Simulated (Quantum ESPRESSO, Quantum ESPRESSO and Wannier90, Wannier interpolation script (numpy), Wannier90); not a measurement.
# Cs: Hall response under strain

Aim: follow the Hall conductivities of Cs as the cell is strained.

Calculated with Quantum ESPRESSO and Wannier90; PBE, plane waves, spinors with spin–orbit coupling; Wannier interpolation.

### 1. The structure

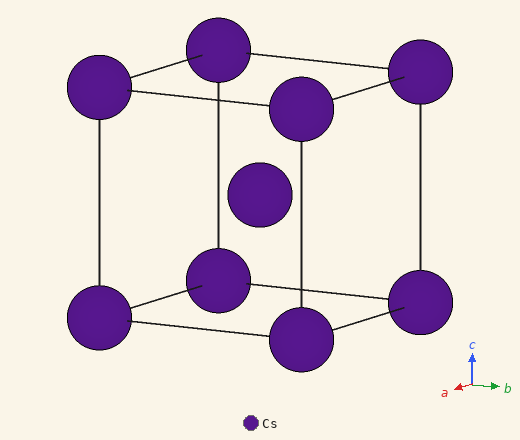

The cell as given, from a free direction (caesium purple). This picture shows the conventional cell, with its axes. Some periodic images of atoms are drawn too.

The cell is taken from the Crystallography Open Database. 

### 2. The state with spin–orbit coupling, Quantum ESPRESSO

A spin Hall current needs spin–orbit coupling here, so the states are spinors from the start. The run fixes the density and the energy scale for the windows of the Wannier step.

File scf.in:

```
&control
  calculation = 'scf', prefix = 'w', outdir = './tmp', pseudo_dir = './pseudo'
/
&system
  ibrav = 0, nat = 1, ntyp = 1
  ecutwfc = 43
  occupations = 'smearing', smearing = 'fd', degauss = 0.003675
  nbnd = 19
  noncolin = .true., lspinorb = .true.
/
&electrons
  conv_thr = 1e-09, mixing_beta = 0.4, mixing_mode = 'plain', electron_maxstep = 100
/
CELL_PARAMETERS angstrom
 -3.03350000 3.03350000 3.03350000
 3.03350000 -3.03350000 3.03350000
 3.03350000 3.03350000 -3.03350000
ATOMIC_SPECIES
 Cs 1.0 Cs.upf
ATOMIC_POSITIONS crystal
 Cs 0.00000000 0.00000000 0.00000000
K_POINTS automatic
 5 5 5 0 0 0
```

On the command line:

```bash
> OMP_NUM_THREADS=1 mpirun -n 4 pw.x -nk 4 -in scf.in > scf.out
```

Log:

```text
[excerpt: banner, timings and solver notes left out]
Program PWSCF v.7.5 starts
     bravais-lattice index     =            0
     lattice parameter (alat)  =       9.9290  a.u.
     unit-cell volume          =     753.5093 (a.u.)^3
     number of atoms/cell      =            1
     number of atomic types    =            1
     number of electrons       =         9.00
     number of Kohn-Sham states=           19
[...]
Called by electrons:
     Called by c_bands:
     Called by *egterg:
     Called by h_psi:
                                        0.00s GPU  (     149 calls)
     General routines
     Parallel routines
=------------------------------------------------------------------------------=
   JOB DONE.
=------------------------------------------------------------------------------=
=------------------------------------------------------------------------------=
   JOB DONE.
=------------------------------------------------------------------------------=
[key lines of the parts left out:]
!    total energy              =     -46.78467590 Ry
the Fermi energy is     2.4278 ev
convergence has been achieved in   7 iterations
```

The job ended after 9.3 s (4 MPI ranks of Arm Neoverse V2, shared host).

Numbers from this step:

* Fermi energy: 2.428 eV

The run, held to time reversal, converged; its Fermi energy lies at 2.43 eV on this program's zero.

### 3. Non-self-consistent run

This interface needs every point of a uniform mesh, without symmetry, and many empty states for the outer window.

File nscf.in:

```
&control
  calculation = 'nscf', prefix = 'w', outdir = './tmp', pseudo_dir = './pseudo', verbosity = 'low'
/
&system
  ibrav = 0, nat = 1, ntyp = 1
  ecutwfc = 43
  occupations = 'smearing', smearing = 'fd', degauss = 0.003675
  nbnd = 26
  noncolin = .true., lspinorb = .true.
  nosym = .true., noinv = .true.
/
&electrons
  conv_thr = 1e-09, mixing_beta = 0.4, mixing_mode = 'plain', electron_maxstep = 100, diago_full_acc = .true.
/
CELL_PARAMETERS angstrom
 -3.03350000 3.03350000 3.03350000
 3.03350000 -3.03350000 3.03350000
 3.03350000 3.03350000 -3.03350000
ATOMIC_SPECIES
 Cs 1.0 Cs.upf
ATOMIC_POSITIONS crystal
 Cs 0.00000000 0.00000000 0.00000000
K_POINTS crystal
27
 0.0000000000 0.0000000000 0.0000000000 0.03703704
 0.0000000000 0.0000000000 0.3333333333 0.03703704
 0.0000000000 0.0000000000 0.6666666667 0.03703704
 ... (the rest of the uniform mesh)
```

On the command line:

```bash
> OMP_NUM_THREADS=1 mpirun -n 4 pw.x -nk 4 -in nscf.in > nscf.out
```

Log:

```text
[excerpt: banner, timings and solver notes left out]
[banner, memory and clock lines left out]
     bravais-lattice index     =            0
     lattice parameter (alat)  =       9.9290  a.u.
     unit-cell volume          =     753.5093 (a.u.)^3
     number of atoms/cell      =            1
     number of atomic types    =            1
     number of electrons       =         9.00
     number of Kohn-Sham states=           26
     kinetic-energy cutoff     =      43.0000  Ry
     charge density cutoff     =     172.0000  Ry
[...]
8.3454   8.3454
          k = 1.1547 1.1547 1.1547 (  3595 PWs)   bands (ev):
   -21.4279 -21.4279  -9.3988  -9.3988  -7.8148  -7.8148  -7.7488  -7.7488
     3.2185   3.2185   3.2409   3.2409   3.3258   3.3258   5.7703   5.7703
     5.9196   5.9196   5.9684   5.9684   7.7097   7.7097   7.7397   7.7397
     8.4486   8.4486
     the Fermi energy is     2.4879 ev
     (compare with:     2.4278 eV, computed in scf)
     XML data file, pseudopotentials, collected wavefunctions
                                        0.00s GPU  (     549 calls)
                                        0.00s GPU  (     549 calls)
```

It took 43 s on 4 MPI ranks; 2.9 min of CPU time.

### 4. The interface to Wannier90

Overlaps between neighbouring points give spreads and the position operator; the spin matrices serve the spin current.

File pw2wan.in:

```
&inputpp
  outdir = './tmp', prefix = 'w', seedname = 'w'
  write_mmn = .true., write_amn = .true., write_spn = .true., spn_formatted = .true.
/
```

On the command line:

```bash
> OMP_NUM_THREADS=1 mpirun -n 4 pw2wannier90.x -in pw2wan.in > pw2wannier90.out
```

Log:

```text
[excerpt: banner, timings and solver notes left out]
[banner, memory and clock lines left out]
     Reading nscf_save data
     ./tmp/w.save/
     IMPORTANT: XC functional enforced from input :
     Exchange-correlation= PBE
                           (   1   4   3   4   0   0   0)
     Any further DFT definition will be discarded
     Please, verify this is what you really want
     Reading collected, re-writing distributed wavefunctions
      Spin CASE ( non-collinear )
  Wannier mode is: standalone
  -----------------
  *** Reading nnkp
  -----------------
[...]
0.000000    0.000000    0.000000  1  1  1    1.000000
[... cut ...]
  *** Compute  A projections
  Number of local k points =       27
  AMN calculated
  ---------------
  *** Compute  M
  ---------------
  Number of local k points =       27
  MMN calculated
  ------------------
  *** Compute  Spin
  ------------------
  Number of local k points =       27
  SPIN calculated
  *** Orbital terms are not computed
  *** SHC terms are not computed
  ----------------
  *** Write bands
  ----------------
  *** Plot info is not printed
  *** Parity info is not printed
  ------------
  *** Stop pp
  ------------
     Internal routines:
     Internal routines:
```

The job ended after 5.3 s (4 MPI ranks; 21 s of CPU time).

### 5. Wannier90

The subspace is chosen for smoothness across the zone with the frozen states kept; with no localisation steps the functions are the projections of the trial orbitals on that subspace.

File w.win:

```
num_wann = 8
num_bands = 18
exclude_bands = 1-8
dis_win_max = 7.67
dis_froz_max = 4.77
dis_num_iter = 100
dis_conv_tol = 1e-7
dis_mix_ratio = 0.8
num_iter = 0
conv_tol = 1e-6
conv_window = 4
num_print_cycles = 50
guiding_centres = true
spinors = true
spn_formatted = true
write_u_matrices = true
begin projections
f=0.000000,0.000000,0.000000:s;p
end projections
begin unit_cell_cart
ang
 -3.03350000 3.03350000 3.03350000
 3.03350000 -3.03350000 3.03350000
 3.03350000 3.03350000 -3.03350000
end unit_cell_cart
begin atoms_frac
Cs 0.00000000 0.00000000 0.00000000
end atoms_frac
mp_grid = 3 3 3
begin kpoints
 0.0000000000 0.0000000000 0.0000000000
 0.0000000000 0.0000000000 0.3333333333
 0.0000000000 0.0000000000 0.6666666667
 ... (the rest of the uniform mesh)
end kpoints
```

On the command line:

```bash
> OMP_NUM_THREADS=1 mpirun -n 4 wannier90.x w > wannier90.out
```

Log:

```text
[excerpt: banners, tables of k-points and intermediate centres left out]
                                    SYSTEM
                                    ------
                              Lattice Vectors (Ang)
                    a_1    -3.033500   3.033500   3.033500
                    a_2     3.033500  -3.033500   3.033500
                    a_3     3.033500   3.033500  -3.033500
                   Unit Cell Volume:     111.65855  (Ang^3)
                        Reciprocal-Space Vectors (Ang^-1)
                    b_1     0.000000   1.035633   1.035633
[...]
 All done: wannier90 exiting
```

Wannier90's subspace iteration was stopped at its cap, which is common practice; the check of the interpolation is the first test of the model.

This step gave:

| Property | Result |
| --- | --- |
| gauge-invariant spread | 33.20 Å² |
| diagonal spread | 99.33 Å² |
| off-diagonal spread | 47.23 Å² |
| total spread | 179.8 Å² |

Interpolated by postw90 (geninterp) along a path through the zone, the model misses the run's bands near the Fermi energy by 273 meV r.m.s. (1044 meV at most).

### 6. Interpolation on dense meshes

Now the model is summed over the zone. Several meshes show the convergence; the finer ones use the symmetry of the state to skip equivalent points.

A script takes Wannier90's subspace and gauge as they are, with no iterations of its own, and reads the exact spin matrices. Pairs of states closer than 0.02 eV are damped in the spin and orbital sums (the key broadening serves the optics alone). Meshes are rounded to multiples of the Wannier mesh, and the results are averaged over the point group, which imposes its zeros and equalities. The key l_leaves_out drops the listed p shells from the orbital operator. 

File berry.in:

```
seed = w
model = wannier90
reduce_mesh = true
fermi_energy = 2.42779
temperature = 300
threads = 4
electrons = 1
meshes = 24 24 24  48 48 48  72 72 72
outer_window = 0.47 7.67
frozen_window = 0.47 4.77
l_leaves_out = 2  # p shells of the metals
broadening = 0.2
```

On the command line:

```bash
> python berry.py berry.in
```

Log:

```text
Wannier interpolation of Berry-phase quantities

 bands 18, functions 8, k-points 27 (3 3 3), neighbours 12
 states in the outer window: 12 to 14; frozen: 2 to 6
 subspace: Omega_I = 33.2007 A^2 [...]; least singular value of the projections 9.80e-11; [...]; share on the trial orbitals 0.6644
 total spread 178.2300 A^2
   n      centre (A)                     spread (A^2)
   1    0.0000    0.0003    0.0002    12.6578
   2    0.0001    0.0005    0.0000    13.5681
   3   -0.5055    0.0000   -0.5057    28.9166
   4    0.5055   -0.3370    0.1684    30.8247
   5    0.0000   -0.3371   -0.6741    22.3535
   6   -0.6741    0.0000   -0.3370    23.6711
[...]
sums are averaged over 96 operations of the point group (48 with time reversal)
 Fermi level of the model for 1 electrons at 300 K: 2.3938 eV (-34 meV from the typed one)
 model ready after 0 s

 anomalous Hall conductivity at the Fermi level (S/cm)
   mesh            T = 0: yz          zx          xy    |  T: yz          zx          xy       seconds   points summed
   24   24   24          0.0         0.0         0.0  |         0.0         0.0         0.0       0.6     13824
   48   48   48          0.0         0.0         0.0  |         0.0         0.0         0.0       0.3      3915
   72   72   72          0.0         0.0         0.0  |         0.0         0.0         0.0       0.5     11151
 mesh 24 24 24: spin Hall z:xy x:yz y:zx       0.7       0.7       0.7; orbital       0.0       0.0       0.0; Nernst   0.000   0.000   0.000
 mesh 48 48 48: spin Hall z:xy x:yz y:zx     -20.5     -20.5     -20.5; orbital       0.0       0.0       0.0; Nernst   0.000   0.000   0.000
 mesh 72 72 72: spin Hall z:xy x:yz y:zx     -28.0     -28.0     -28.0; orbital       0.0       0.0       0.0; Nernst   0.000   0.000   0.000
 largest part removed by the averaging on the shifted mesh 24 24 24 (noise of model and mesh): ahc 79, shc 310, ohc 0

 at the Fermi level, T = 300 K: states below 1.003, density of states 1.295 /eV a cell
[...]
plasma energies xx yy zz (eV):    3.293    3.293    3.293
[...]
spin Hall conductivity ((hbar/e) S/cm); rows current, columns field
   x         0.0        0.0        0.0
             0.0        0.0      -28.0
             0.0       28.0        0.0
   y         0.0        0.0       28.0
             0.0        0.0        0.0
           -28.0        0.0        0.0
   z         0.0      -28.0        0.0
            28.0        0.0        0.0
             0.0        0.0        0.0
 orbital (atom-centred) Hall conductivity ((hbar/e) S/cm); rows current, columns field
   x         0.0        0.0        0.0
             0.0        0.0        0.0
             0.0        0.0        0.0
   y         0.0        0.0        0.0
             0.0        0.0        0.0
             0.0        0.0        0.0
   z         0.0        0.0        0.0
             0.0        0.0        0.0
             0.0        0.0        0.0
[...]
done after 2 s
```

It took 1.9 s on 4 threads; peak memory 0.09 GiB.

The model misses the run's bands near the Fermi energy by more than 50 meV r.m.s. or 400 meV, so its sums are not taken as properties.

Read from the output:

| Quantity | Value |
| --- | --- |
| least singular value of the projections | 9.80e-11 |
| miss along the path near the Fermi energy, r.m.s. | 0.273 eV |
| miss along the path near the Fermi energy, largest | 1.044 eV |

### 7. Self-consistent run, Quantum ESPRESSO

The cell is changed (volume strain +0.060, counted from the unstrained cell), and the chain is run anew.

The cell differs from the one that the last finished run ended in (a 5.254 → 5.357 Å, b 5.254 → 5.357 Å, c 5.254 → 5.357 Å).

scf.in, as its differences from that of step 2:

```diff
@@ -14,5 +14,5 @@
 CELL_PARAMETERS angstrom
- -3.03350000 3.03350000 3.03350000
- 3.03350000 -3.03350000 3.03350000
- 3.03350000 3.03350000 -3.03350000
+ -3.09299550 3.09299550 3.09299550
+ 3.09299550 -3.09299550 3.09299550
+ 3.09299550 3.09299550 -3.09299550
 ATOMIC_SPECIES
```

On the command line:

```bash
> OMP_NUM_THREADS=1 mpirun -n 4 pw.x -nk 4 -in scf.in > scf.out
```

Log:

```text
[excerpt: banner, timings and solver notes left out]
[banner, memory and clock lines left out]
     bravais-lattice index     =            0
     lattice parameter (alat)  =      10.1237  a.u.
     unit-cell volume          =     798.7198 (a.u.)^3
     number of atoms/cell      =            1
     number of atomic types    =            1
     number of electrons       =         9.00
     number of Kohn-Sham states=           19
[...]
The total energy is F=E-TS. E is the sum of the following terms:
     one-electron contribution =     -18.05525237 Ry
     hartree contribution      =      10.17570125 Ry
     xc contribution           =     -13.68765795 Ry
     ewald contribution        =     -25.21661481 Ry
     convergence has been achieved in   7 iterations
     XML data file, charge density, pseudopotentials, collected wavefunctions
                                        0.00s GPU  (     137 calls)
                                        0.00s GPU  (     137 calls)
[key lines of the parts left out:]
!    total energy              =     -46.78472913 Ry
the Fermi energy is     2.1716 ev
```

It took 9.6 s on 4 MPI ranks; 38 s of CPU time.

Numbers from this step:

```yaml
fermi_energy: 2.172 eV
```

The run, held to time reversal, converged; its Fermi energy lies at 2.17 eV on this program's zero.

### 8. Wannier90

Wannier90 is run for this member, with no localisation steps.

w.win, as its differences from that of step 5:

```diff
@@ -3,4 +3,4 @@
 exclude_bands = 1-8
-dis_win_max = 7.67
-dis_froz_max = 4.77
+dis_win_max = 7.31
+dis_froz_max = 4.45
 dis_num_iter = 100
@@ -21,5 +21,5 @@
 ang
- -3.03350000 3.03350000 3.03350000
- 3.03350000 -3.03350000 3.03350000
- 3.03350000 3.03350000 -3.03350000
+ -3.09299550 3.09299550 3.09299550
+ 3.09299550 -3.09299550 3.09299550
+ 3.09299550 3.09299550 -3.09299550
 end unit_cell_cart
```

On the command line:

```bash
> OMP_NUM_THREADS=1 mpirun -n 4 wannier90.x w > wannier90.out
```

Log:

```text
[excerpt: banners, tables of k-points and intermediate centres left out]
                                    SYSTEM
                                    ------
                              Lattice Vectors (Ang)
                    a_1    -3.092995   3.092995   3.092995
                    a_2     3.092995  -3.092995   3.092995
                    a_3     3.092995   3.092995  -3.092995
                   Unit Cell Volume:     118.35806  (Ang^3)
                        Reciprocal-Space Vectors (Ang^-1)
                    b_1    -0.000000   1.015712   1.015712
[...]
 All done: wannier90 exiting
```

Wannier90's subspace iteration was stopped at its cap, which is common practice; the check of the interpolation is the first test of the model.

Numbers from this step:

- gauge-invariant spread: 34.57 Å²
- diagonal spread: 109.1 Å²
- off-diagonal spread: 49.06 Å²
- total spread: 192.7 Å²

Interpolated by postw90 (geninterp) along a path through the zone, the model misses the run's bands near the Fermi energy by 254 meV r.m.s. (912 meV at most).

[end of part 1 of 2]

[Logs and program files are shortened in this print: banners, set-up blocks, solver, clock and traceback lines can be left out without a mark of their own.]

[Logs are printed without paths, hosts, clocks, repeated set-up lines and the standing remarks that a program may print on its own settings, such as how far it seeks lower states.]

[Hosts, paths, dates, database ids (printed as entryN), source tags and the programs' standing remarks are cut or masked in the printed files.]

[Where a cell is said to come from a database of computed structures, the database is the Materials Project.]

[Lattice constants of own cells that a recipe calls measured were typed without a cited source.]
